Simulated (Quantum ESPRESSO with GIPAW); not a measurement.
# ⁷⁷Se powder pattern of SeO₂ at rest

SeO₂ in the orthorhombic space group Pbam. Shieldings were computed by the GIPAW method with PBEsol in Quantum ESPRESSO, after the atoms had been relaxed in the given cell. The plot shows what one of the Se sites, Se(2), would give in a powder that doesn't spin, from the shielding tensor alone; couplings to other nuclei are left out, and 16 ppm of broadening is added. No reference line is used, so all values count from the isotropic shift.

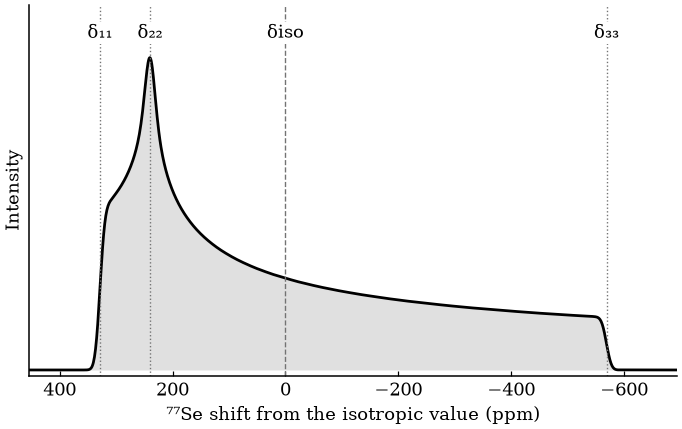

Se(2) has three O at 1.64 to 1.83 Å. The pattern begins at δ₁₁ = 328.7 ppm, peaks at δ₂₂ = 240.0 ppm and ends at δ₃₃ = −568.7 ppm: the shifts with the field along each of the tensor's own axes. The span is 897.4 ppm. Fast spinning at the magic angle would gather all this into one line at zero, the mean of the three. The run says nothing on whether this crystal structure is the stable one.

Measured cost of this study's runs, whether or not they are used above (PBEsol, SeO2, 24 atoms, k-mesh 2×2×4, cutoff 65 Ry), all on 4 MPI ranks of Intel Xeon Platinum 8488C (Sapphire Rapids), shared host:

| program | run | wall time |
| --- | --- | --- |
| Quantum ESPRESSO's pw.x | SCF | 9.4 min |
| Quantum ESPRESSO's gipaw.x | NMR shieldings | 26 min |

Each time is that of one step. Some steps read the files of earlier runs, which need not all be listed here.

[This study's Quantum ESPRESSO runs used a patched development version (8.0dev).]
